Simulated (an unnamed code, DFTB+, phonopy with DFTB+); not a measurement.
**N (P6_3/mmc): a ladder of cost for phonons**

Aim: how near do cheap force models come to DFT for the phonons of N (P6_3/mmc)?

Method: DFT LDA, scalar-relativistic, plane waves, PAW (first level), in the unnamed code.

## (1) The structure

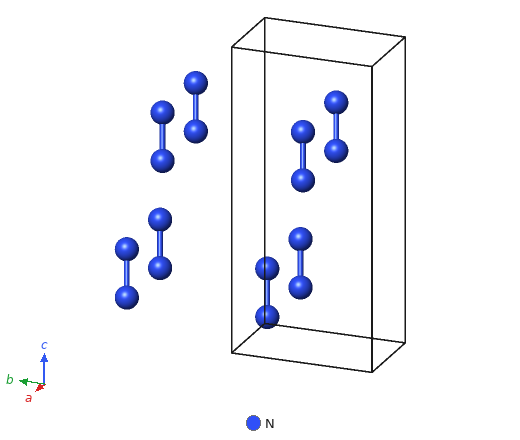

The starting structure, seen from a free direction (nitrogen blue). 2×2×1 cells are drawn.

Structure file:

```cif
data_structure
_symmetry_space_group_name_H-M 'P 1'
_symmetry_Int_Tables_number 1
_cell_length_a 4.1672
_cell_length_b 4.1672
_cell_length_c 7.0060
_cell_angle_alpha 90.000
_cell_angle_beta 90.000
_cell_angle_gamma 120.000
_cell_volume 105.37
loop_
_atom_site_label
_atom_site_type_symbol
_atom_site_fract_x
_atom_site_fract_y
_atom_site_fract_z
_atom_site_occupancy
N1 N 0.33333 0.66667 0.32893 1
N2 N 0.33333 0.66667 0.17107 1
N3 N 0.66667 0.33333 0.82893 1
N4 N 0.66667 0.33333 0.67107 1
```

## (2) A first look

A cheap run with smearing and empty bands tells whether the crystal has a gap, which sets the smearing width and the k meshes later on.

File input.yaml:

```yaml
crystal:
  lattice:
    - [4.16723281, 0.0, 0.0]
    - [-2.08361641, 3.60892948, 0.0]
    - [0.0, 0.0, 7.00600351]
  atoms:
    - { symbol: "N", position: [0.33333333, 0.66666667, 0.32893004] }
    - { symbol: "N", position: [0.33333333, 0.66666667, 0.17106996] }
    - { symbol: "N", position: [0.66666667, 0.33333333, 0.82893004] }
    - { symbol: "N", position: [0.66666667, 0.33333333, 0.67106996] }
kpoints:
  mp_grid: { grid: [6, 6, 4] }
hamiltonian:
  xc: lda
scf:
  occupations: { method: gaussian, width: 0.1 }
output:
  forces: true
  stress: true
  eigenvalues: true
```

On the command line:

```bash
$ dft run input.yaml --threads 2 --pin off --max-ram 5120MiB --backend cpu --events-out ev --progress --plain --runs-dir out
```

Numbers of over 12 decimals in the logs are rounded to 6 here.

The program printed:

```text
Engine: dft, x86_64-unknown-linux-gnu
Pseudopotentials: kind: paw
Pseudopotential: N, paw, valence charge 5, recommended cutoff 420 eV (normal), N.paw
Functional definition: SPW92
  exchange = slater_x
  correlation = pw_c
Crystal: 4 atoms, lattice volume = 105.365 Å³
Basis set: ecut = 420 eV, 2045 PW (Γ)
Bands: 14, of which v1, the nominal top of the filled ones, is band 10 counted from 1 (9 counted from 0)
Symmetry: 24 space group operations
Space group: P63/mmc (ITA 194), of the structure as read, at distance tolerance 4.7e-5 Å
k-points: 21 of 144
Non-local potential: N, projectors of the file, l = 0: 2, l = 1: 2, l = 2: 1
PAW form: soft (Blöchl's): semilocal exchange-correlation on the pseudo side does not see the compensation charge
PAW frozen core: N, regenerated for the run's functional, and the local potential with it (the file was generated under x = pbe(κ = 0.804, μ = 0.219515), c = pbe(β = 0.066725))
[...]
E_smearing   = -0.000000  (= −TS)
  E_closure    = 0.000000  (closes the sum)
  Σ components = -1494.421798   (vs F -1494.421798, Δ=0.00e0)
--- Forces (eV/Å), atoms counted from 1 ---
  atom   1  N     -0.00000000     0.00000000    -1.68690183
  atom   2  N      0.00000000     0.00000000     1.68690183
  atom   3  N     -0.00000000     0.00000000    -1.68690183
  atom   4  N      0.00000000    -0.00000000     1.68690183
  max |Σ_I F_I| component: 2.89e-19 eV/Å
--- Stress (GPa, compression-positive) ---
       -0.339256       0.000000      -0.000000
        0.000000      -0.339256      -0.000000
       -0.000000      -0.000000      -6.253805
  P = ⅓ Tr σ = -2.3108 GPa (-23.108 kbar)
--- Band table (eV; the first three rows and the last of 21) ---
  k-point 0: bands = [... 6 lower, -7.8479, -7.8479, -7.2960, -6.1540, 1.4955, 1.4955, 1.9729, 1.9729]
  k-point 1: bands = [... 6 lower, -7.8630, -7.8630, -7.0868, -6.2947, 1.5611, 1.5611, 1.8981, 1.8981]
  k-point 2: bands = [... 6 lower, -7.8991, -7.8991, -6.6611, -6.6611, 1.7249, 1.7249, 1.7249, 1.7249]
  k-point 20: bands = [... 6 lower, -8.0632, -8.0632, -6.5840, -6.5840, 1.3018, 1.3018, 1.4334, 1.4334]
[key lines of the parts left out:]
SCF converged after 6 iterations
Free energy (F): -1494.421798 eV
Fermi energy:    -2.706120 eV
```

Run time: 0.99 s. Hardware: 2 threads of AMD EPYC 9R45, shared host; peak memory 0.37 GiB; 1.2 s of CPU time.

Numbers from this step:

```
pressure          : -2.311 GPa
gap on the k-mesh : 6.897 eV
volume per atom   : 26.34 Å³
```

A gap of 6.9 eV opens on this mesh, so the crystal is taken as an insulator; the start stands at -2.3 GPa.

## (3) Rough relaxation

The start is far from rest, so a first relaxation with loose thresholds takes it most of the way.

input.yaml: that of step 2 with these lines changed.

```diff
@@ -20 +20,6 @@
   eigenvalues: true
+relax:
+  adjacent_minimum: "off"
+  f_tol: 0.05
+  max_steps: 80
+  cell: { stress_tol: 0.5 }
```

The program printed:

```text
[...]
Crystal: 4 atoms, lattice volume = 105.365 Å³
Basis set: ecut = 420 eV, 2045 PW (Γ)
Bands: 14, of which v1, the nominal top of the filled ones, is band 10 counted from 1 (9 counted from 0)
Symmetry: 24 space group operations
[...]
k-points: 21 of 144
[...]
SCF iter   1: F=—  HF=-1494.425406 eV  |F-HF|=—  |Δ(HF+E_count)|=         —  Δρ=7.12e-3  dr2=6.00e-2  ethr=1.77e-3  ⟨swp⟩=4.3  Hψ=1562  notcnv=0
[...]
SCF iter   6: F=-1494.421798 eV  HF=-1494.421798 eV  |F-HF|=4.25e-10  |Δ(HF+E_count)|=   1.24e-7  Δρ=9.52e-7  dr2=9.29e-10  ethr=3.70e-10  ⟨swp⟩=2.2  Hψ=1078  notcnv=0
SCF 1 converged in 6 iterations: F = -1494.421798 eV  dr2 = 9.29e-10
[...]
--- Band table (eV; the first three rows and the last of 21) ---
  k-point 0: bands = [... 6 lower, -7.3482, -7.3482, -6.9966, -5.4533, 2.1756, 2.1756, 2.7917, 2.7917]
  k-point 1: bands = [... 6 lower, -7.3695, -7.3695, -6.6760, -5.6306, 2.2584, 2.2584, 2.6925, 2.6925]
  k-point 2: bands = [... 6 lower, -7.4199, -7.4199, -6.0973, -6.0973, 2.4683, 2.4683, 2.4683, 2.4683]
  k-point 20: bands = [... 6 lower, -7.6102, -7.6102, -6.0570, -6.0570, 1.9363, 1.9363, 2.1399, 2.1399]
--- Relaxed structure (5 steps of the walk, 5 accepted, 1 SCFs on fresh bases) ---
  F+E_penalty+E_count = -1494.47634047 eV   max|allowed force component| = 2.329e-2 eV/Å   (the final SCF, on the basis selected at the relaxed cell)
  cell:  # Å, volume = 92.2094 Å³
    - [3.994490, 2.7670879452853422e-9, -6.861322669059335e-18]
    - [-1.997245, 3.459330, 3.4306613386459e-18]
    - [-1.1535340806245858e-17, 0, 6.673014]
  atoms:
    - { symbol: N, position: [0.333333, 0.666667, 0.331960] }
    - { symbol: N, position: [0.333333, 0.666667, 0.168040] }
    - { symbol: N, position: [0.666667, 0.333333, 0.831960] }
    - { symbol: N, position: [0.666667, 0.333333, 0.668040] }
[key lines of the parts left out:]
SCF converged after 5 iterations
Free energy (F): -1494.476340 eV
Fermi energy:    -2.115066 eV
P = ⅓ Tr σ = -0.3464 GPa (-3.464 kbar)
```

Run time: 2.2 s. Hardware: 2 threads; peak memory 0.39 GiB.

The steps of the relaxation:

| step | energy less that of the first step (eV) | largest force component (eV/Å) | pressure (GPa) | volume (Å³) |
| --- | --- | --- | --- | --- |
| 1 | 0.0000 | 1.6869 | -2.31 | 105.37 |
| 2 | -0.0399 | 0.1608 | -0.10 | 101.51 |
| 3 | -0.0534 | 0.2192 | 0.07 | 98.43 |
| 4 | -0.0598 | 0.0949 | -0.26 | 96.93 |
| 5 | -0.0763 | 0.0278 | 0.03 | 92.21 |
| 6* | -0.0545 | 0.0233 | -0.35 | 92.21 |

Relaxation steps marked * repeat the geometry before them on a plane-wave basis chosen anew for their cell, so energy and pressure can jump there.

The run keeps the 24 symmetry operations that it works with, so distortions that break them were not tested.

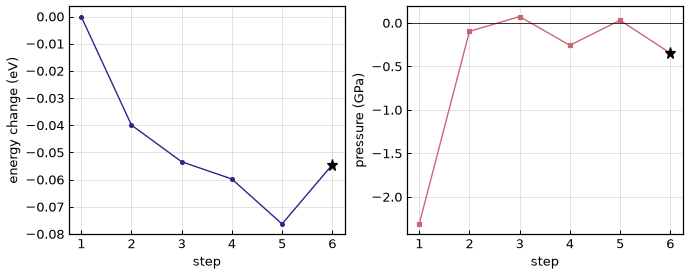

Energy and pressure along the relaxation. Stars mark steps on a basis chosen anew.

| conventional cell, symmetrised | before | after | change |
| --- | --- | --- | --- |
| a (Å) | 4.167 | 3.994 | -4.1 % |
| b (Å) | 4.167 | 3.994 | -4.1 % |
| c (Å) | 7.006 | 6.673 | -4.8 % |
| volume (Å³/atom) | 26.34 | 23.05 | -12.5 % |

The atoms that moved most (Å, as changes of fractional coordinates times the final cell):

| atom | dx | dy | dz | length |
| --- | --- | --- | --- | --- |
| N1 | 0.000 | 0.000 | 0.020 | 0.020 |
| N4 | 0.000 | 0.000 | -0.020 | 0.020 |
| N2 | 0.000 | 0.000 | -0.020 | 0.020 |
| N3 | 0.000 | 0.000 | 0.020 | 0.020 |

Final coordinates:

```xyz
4
Lattice="3.9945 0.0000 0.0000 -1.9972 3.4593 0.0000 0.0000 0.0000 6.6730" Properties=species:S:1:pos:R:3 pbc="T T T"
N     0.0000    2.3062    2.2152
N     0.0000    2.3062    1.1213
N     1.9972    1.1531    5.5517
N     1.9972    1.1531    4.4578
```

Worked out from the results:

```yaml
pressure: -0.3464 GPa
gap_on_the_k_mesh: 6.677 eV
volume_per_atom: 23.05 Å³
```

## (4) Relaxation

Harmonic phonons need atoms free of forces, and the cell at zero pressure is wanted, so the reference level first brings cell and atoms to rest.

File input.yaml:

```yaml
crystal:
  lattice:
    - [3.9944899673, 2.8e-09, 0.0]
    - [-1.9972449861, 3.4593297855, 0.0]
    - [0.0, 0.0, 6.6730142448]
  atoms:
    - { symbol: "N", position: [0.3333333333, 0.6666666667, 0.3319595824] }
    - { symbol: "N", position: [0.3333333333, 0.6666666667, 0.1680404176] }
    - { symbol: "N", position: [0.6666666667, 0.3333333333, 0.8319595824] }
    - { symbol: "N", position: [0.6666666667, 0.3333333333, 0.6680404176] }
kpoints:
  mp_grid: { grid: [6, 6, 4] }
hamiltonian:
  xc: lda
scf:
  occupations: { method: gaussian, width: 0.02 }
output:
  forces: true
  stress: true
  eigenvalues: true
relax:
  adjacent_minimum: "off"
  f_tol: 0.005
  max_steps: 80
  cell: { stress_tol: 0.05 }
```

The program printed:

```text
[...]
Crystal: 4 atoms, lattice volume = 92.209 Å³
Basis set: ecut = 420 eV, 1775 PW (Γ)
Bands: 14, of which v1, the nominal top of the filled ones, is band 10 counted from 1 (9 counted from 0)
Symmetry: 24 space group operations
[...]
k-points: 21 of 144
[...]
SCF iter   1: F=—  HF=-1494.482864 eV  |F-HF|=—  |Δ(HF+E_count)|=         —  Δρ=7.32e-3  dr2=5.56e-2  ethr=1.77e-3  ⟨swp⟩=5.4  Hψ=1598  notcnv=0
[...]
SCF iter   6: F=-1494.476340 eV  HF=-1494.476340 eV  |F-HF|=5.78e-10  |Δ(HF+E_count)|=   1.18e-7  Δρ=9.34e-7  dr2=9.17e-10  ethr=3.82e-10  ⟨swp⟩=2.0  Hψ=1052  notcnv=0
SCF 1 converged in 6 iterations: F = -1494.476340 eV  dr2 = 9.17e-10
[...]
relax step   1: F+E_penalty+E_count = -1494.47634047 eV  Δ(F+E_penalty+E_count) = +0.000e0 eV  max|allowed force component| = 2.331e-2 eV/Å  Δτ_max = 0.0000 Å  P = -0.346 GPa  Ω = 92.209 Å³  (6 SCF iters, dr2 threshold 1.00e-7 eV, accepted)
[... from here on, the SCF cycles and remarks between the steps are left out, and one step in 2 is shown ...]
relax step   2: F+E_penalty+E_count = -1494.49076969 eV  Δ(F+E_penalty+E_count) = -1.443e-2 eV  max|allowed force component| = 2.205e-2 eV/Å  Δτ_max = 0.0060 Å  P = -0.174 GPa  Ω = 89.338 Å³  energy of the carried Pulay correction = +9.244e-3 eV  (5 SCF iters, dr2 threshold 3.37e-7 eV, accepted)
relax step   4: F+E_penalty+E_count = -1494.50183018 eV  Δ(F+E_penalty+E_count) = +1.509e-3 eV  max|allowed force component| = 5.261e-1 eV/Å  Δτ_max = 0.0010 Å  P = -0.729 GPa  Ω = 86.101 Å³  energy of the carried Pulay correction = +2.002e-2 eV  (4 SCF iters, dr2 threshold 6.88e-8 eV, rejected (line search))
relax step   6: F+E_penalty+E_count = -1494.50418630 eV  Δ(F+E_penalty+E_count) = -4.215e-4 eV  max|allowed force component| = 1.540e-3 eV/Å  Δτ_max = 0.0009 Å  P = -0.008 GPa  Ω = 85.984 Å³  energy of the carried Pulay correction = +2.042e-2 eV  (5 SCF iters, dr2 threshold 1.61e-9 eV, accepted)
relax step   8: F+E_penalty+E_count = -1494.50537885 eV  Δ(F+E_penalty+E_count) = -6.684e-5 eV  max|allowed force component| = 2.690e-4 eV/Å  Δτ_max = 0.0001 Å  P = +0.000 GPa  Ω = 85.659 Å³  energy of the carried Pulay correction = +2.152e-2 eV  (3 SCF iters, dr2 threshold 2.68e-9 eV, accepted)
relax step  10: F+E_penalty+E_count = -1494.50511161 eV  Δ(F+E_penalty+E_count) = -1.551e-2 eV  max|allowed force component| = 1.444e-1 eV/Å  Δτ_max = 0.0003 Å  P = -0.331 GPa  Ω = 82.236 Å³  energy of the carried Pulay correction = +1.193e-2 eV  (5 SCF iters, dr2 threshold 2.48e-7 eV, accepted)
relax step  12: F+E_penalty+E_count = -1494.49667129 eV  Δ(F+E_penalty+E_count) = +1.335e-2 eV  max|allowed force component| = 4.726e-4 eV/Å  Δτ_max = 0.0000 Å  P = -0.154 GPa  Ω = 80.789 Å³  stress off target by 1.85e-1 GPa  SCF on the basis re-selected at this cell (its energy is not comparable with the rows above)  (5 SCF iters)
relax step  14: F+E_penalty+E_count = -1494.50956143 eV  Δ(F+E_penalty+E_count) = -3.577e-3 eV  max|allowed force component| = 1.721e-3 eV/Å  Δτ_max = 0.0019 Å  P = -0.004 GPa  Ω = 77.762 Å³  energy of the carried Pulay correction = +1.104e-2 eV  (5 SCF iters, dr2 threshold 9.15e-9 eV, accepted)
relax step  16: F+E_penalty+E_count = -1494.50824123 eV  Δ(F+E_penalty+E_count) = -8.904e-3 eV  max|allowed force component| = 4.806e-3 eV/Å  Δτ_max = 0.0057 Å  P = +0.016 GPa  Ω = 75.873 Å³  energy of the carried Pulay correction = +8.120e-3 eV  (6 SCF iters, dr2 threshold 3.01e-8 eV, accepted)
relax step  18: F+E_penalty+E_count = -1494.50134523 eV  Δ(F+E_penalty+E_count) = +5.653e-3 eV  max|allowed force component| = 2.659e-4 eV/Å  Δτ_max = 0.0000 Å  P = -0.029 GPa  Ω = 76.179 Å³  stress off target by 9.35e-2 GPa  SCF on the basis re-selected at this cell (its energy is not comparable with the rows above)  (5 SCF iters)
relax step  20: F+E_penalty+E_count = -1494.50720925 eV  Δ(F+E_penalty+E_count) = +7.550e-4 eV  max|allowed force component| = 4.332e-3 eV/Å  Δτ_max = 0.0006 Å  P = -0.003 GPa  Ω = 75.012 Å³  energy of the carried Pulay correction = +5.172e-3 eV  (4 SCF iters, dr2 threshold 5.28e-9 eV, accepted)
relax step  22: F+E_penalty+E_count = -1494.50618852 eV  Δ(F+E_penalty+E_count) = -3.766e-3 eV  max|allowed force component| = 4.498e-3 eV/Å  Δτ_max = 0.0034 Å  P = +0.024 GPa  Ω = 74.296 Å³  energy of the carried Pulay correction = +3.479e-3 eV  (5 SCF iters, dr2 threshold 2.58e-8 eV, accepted)
relax step  24: F+E_penalty+E_count = -1494.50281818 eV  Δ(F+E_penalty+E_count) = +2.460e-3 eV  max|allowed force component| = 2.166e-3 eV/Å  Δτ_max = 0.0000 Å  P = -0.004 GPa  Ω = 74.535 Å³  stress off target by 1.02e-1 GPa  SCF on the basis re-selected at this cell (its energy is not comparable with the rows above)  (5 SCF iters)
relax step  26: F+E_penalty+E_count = -1494.50421039 eV  Δ(F+E_penalty+E_count) = +6.738e-4 eV  max|allowed force component| = 8.540e-2 eV/Å  Δτ_max = 0.0014 Å  P = +0.122 GPa  Ω = 74.390 Å³  energy of the carried Pulay correction = +1.151e-3 eV  (4 SCF iters, dr2 threshold 1.10e-8 eV, rejected (line search))
relax step  28: F+E_penalty+E_count = -1494.50467776 eV  Δ(F+E_penalty+E_count) = -6.616e-5 eV  max|allowed force component| = 2.668e-3 eV/Å  Δτ_max = 0.0006 Å  P = +0.005 GPa  Ω = 74.293 Å³  energy of the carried Pulay correction = +1.565e-3 eV  (4 SCF iters, dr2 threshold 3.59e-9 eV, accepted)
relax step  30: F+E_penalty+E_count = -1494.50535856 eV  Δ(F+E_penalty+E_count) = -1.897e-3 eV  max|allowed force component| = 3.334e-3 eV/Å  Δτ_max = 0.0026 Å  P = +0.008 GPa  Ω = 73.952 Å³  energy of the carried Pulay correction = +1.711e-3 eV  (5 SCF iters, dr2 threshold 1.17e-8 eV, accepted)
relax step  32: F+E_penalty+E_count = -1494.50506775 eV  Δ(F+E_penalty+E_count) = -1.222e-3 eV  max|allowed force component| = 4.014e-3 eV/Å  Δτ_max = 0.0017 Å  P = +0.003 GPa  Ω = 73.732 Å³  energy of the carried Pulay correction = +1.139e-3 eV  (5 SCF iters, dr2 threshold 7.25e-9 eV, accepted)
relax step  33: F+E_penalty+E_count = -1494.50417061 eV  Δ(F+E_penalty+E_count) = +8.971e-4 eV  max|allowed force component| = 4.846e-3 eV/Å  Δτ_max = 0.0000 Å  P = +0.002 GPa  Ω = 73.732 Å³  stress off target by 4.27e-2 GPa  SCF on the basis re-selected at this cell (its energy is not comparable with the rows above)  (4 SCF iters)
[...]
SCF converged after 4 iterations
Free energy (F): -1494.504171 eV
[...]
Internal energy: -1494.504171 eV  (E = F + TS)
E sigma→0 (E₀):  -1494.504171 eV
Fermi energy:    -1.094630 eV
[...]
--- Forces (eV/Å), atoms counted from 1 ---
  atom   1  N     -0.00000000    -0.00000000     0.00484610
  atom   2  N      0.00000000    -0.00000000    -0.00484610
  atom   3  N     -0.00000000     0.00000000     0.00484610
  atom   4  N      0.00000000     0.00000000    -0.00484610
  max |Σ_I F_I| component: 5.78e-19 eV/Å
--- Stress (GPa, compression-positive) ---
       -0.018979      -0.000000       0.000000
       -0.000000      -0.018979      -0.000000
        0.000000      -0.000000       0.042691
  P = ⅓ Tr σ = 0.0016 GPa (0.016 kbar)
--- Band table (eV; the first three rows and the last of 21) ---
  k-point 0: bands = [... 6 lower, -6.1867, -6.0610, -6.0610, -4.2873, 3.5716, 3.5716, 4.1060, 4.1060]
  k-point 1: bands = [... 6 lower, -6.0798, -6.0798, -5.8203, -4.5011, 3.6465, 3.6465, 4.0249, 4.0249]
  k-point 2: bands = [... 6 lower, -6.1246, -6.1246, -5.0747, -5.0747, 3.8318, 3.8318, 3.8318, 3.8318]
  k-point 20: bands = [... 6 lower, -6.6314, -6.6314, -4.9038, -4.9038, 2.8806, 2.8806, 3.1185, 3.1185]
--- Relaxed structure (24 steps of the walk, 22 accepted, 9 SCFs on fresh bases) ---
[...]
cell:  # Å, volume = 73.7323 Å³
    - [3.536720, 2.491964740841261e-9, -6.991618483323935e-18]
    - [-1.768360, 3.062890, 3.495809245928285e-18]
    - [-1.1679881565601922e-17, 0, 6.806525]
  atoms:
    - { symbol: N, position: [0.333333, 0.666667, 0.330367] }
    - { symbol: N, position: [0.333333, 0.666667, 0.169633] }
    - { symbol: N, position: [0.666667, 0.333333, 0.830367] }
    - { symbol: N, position: [0.666667, 0.333333, 0.669633] }
```

Wall time 6.3 s (2 threads); peak memory 0.38 GiB; 12 s of CPU time.

Relaxation path (22 of 33):

| step | energy less that of the first step (eV) | largest force component (eV/Å) | pressure (GPa) | volume (Å³) |
| --- | --- | --- | --- | --- |
| 1 | 0.0000 | 0.0233 | -0.35 | 92.21 |
| 3 | -0.0270 | 0.0332 | 0.03 | 86.20 |
| 4 | -0.0255 | 0.5261 | -0.73 | 86.10 |
| 6 | -0.0278 | 0.0015 | -0.01 | 85.98 |
| 7 | -0.0290 | 0.0066 | 0.01 | 85.68 |
| 9* | -0.0133 | 0.0013 | -0.29 | 85.66 |
| 10 | -0.0288 | 0.1444 | -0.33 | 82.24 |
| 12* | -0.0203 | 0.0005 | -0.15 | 80.79 |
| 13 | -0.0296 | 0.0050 | -0.04 | 78.69 |
| 15* | -0.0230 | 0.0035 | -0.05 | 77.76 |
| 16 | -0.0319 | 0.0048 | 0.02 | 75.87 |
| 18* | -0.0250 | 0.0003 | -0.03 | 76.18 |
| 19 | -0.0316 | 0.0092 | 0.02 | 74.82 |
| 21* | -0.0261 | 0.0020 | 0.00 | 75.01 |
| 22 | -0.0298 | 0.0045 | 0.02 | 74.30 |
| 24* | -0.0265 | 0.0022 | 0.00 | 74.54 |
| 25 | -0.0285 | 0.0133 | 0.00 | 74.20 |
| 27 | -0.0283 | 0.0076 | -0.01 | 74.29 |
| 28 | -0.0283 | 0.0027 | 0.00 | 74.29 |
| 30 | -0.0290 | 0.0033 | 0.01 | 73.95 |
| 31* | -0.0275 | 0.0050 | -0.01 | 73.95 |
| 33* | -0.0278 | 0.0048 | 0.00 | 73.73 |

Relaxation steps marked * repeat the geometry before them on a plane-wave basis chosen anew for their cell, so energy and pressure can jump there. Other such steps can lie between the rows shown. Relaxation steps 4, 26 were tried and not accepted.

The run keeps the 24 symmetry operations that it works with, so distortions that break them were not tested.

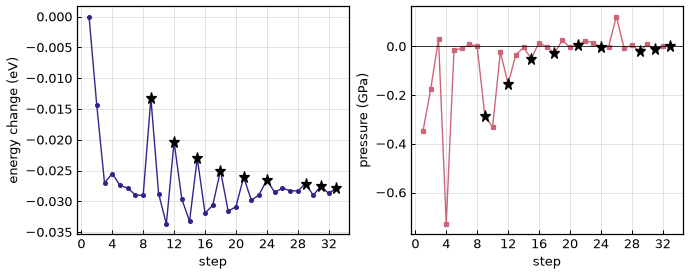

Energy and pressure along the relaxation. Stars mark steps on a basis chosen anew.

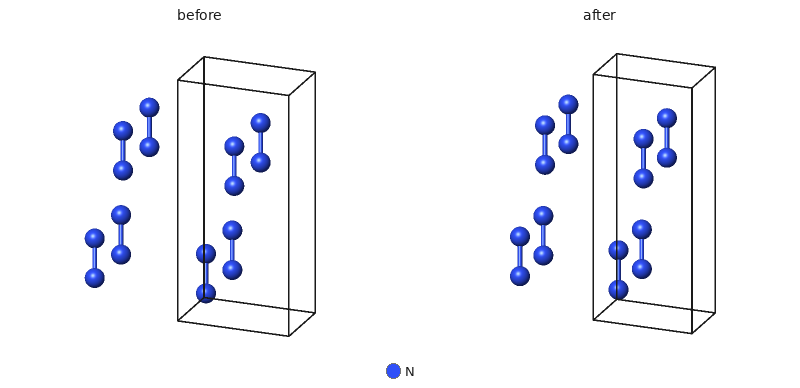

The structure before and after the relaxation, drawn at the same scale.

| conventional cell, symmetrised | before | after | change |
| --- | --- | --- | --- |
| a (Å) | 3.994 | 3.537 | -11.5 % |
| b (Å) | 3.994 | 3.537 | -11.5 % |
| c (Å) | 6.673 | 6.807 | +2.0 % |
| volume (Å³/atom) | 23.05 | 18.43 | -20.0 % |

The atoms that moved most (Å, as changes of fractional coordinates times the final cell):

| atom | dx | dy | dz | length |
| --- | --- | --- | --- | --- |
| N4 | 0.000 | 0.000 | 0.011 | 0.011 |
| N3 | 0.000 | 0.000 | -0.011 | 0.011 |
| N1 | 0.000 | 0.000 | -0.011 | 0.011 |
| N2 | 0.000 | 0.000 | 0.011 | 0.011 |

The relaxed structure:

```
N
1.0
     3.53672    0.00000    0.00000
    -1.76836    3.06289    0.00000
     0.00000    0.00000    6.80653
N
4
Direct
  0.33333 0.66667 0.33037
  0.33333 0.66667 0.16963
  0.66667 0.33333 0.83037
  0.66667 0.33333 0.66963
```

Worked out from the results:

```yaml
pressure: 0.001578 GPa
gap_on_the_k_mesh: 6.385 eV
volume_per_atom: 18.43 Å³
```

(Part 1 of 5 ends here.)

[Host names and launcher messages were left out of these logs when they were recorded.]

[Logs are printed without paths, hosts, clocks, repeated set-up lines and the standing remarks that a program may print on its own settings, such as how far it seeks lower states.]

[Hosts, paths, dates, database ids (printed as entryN), source tags and the programs' standing remarks are cut or masked in the printed files.]
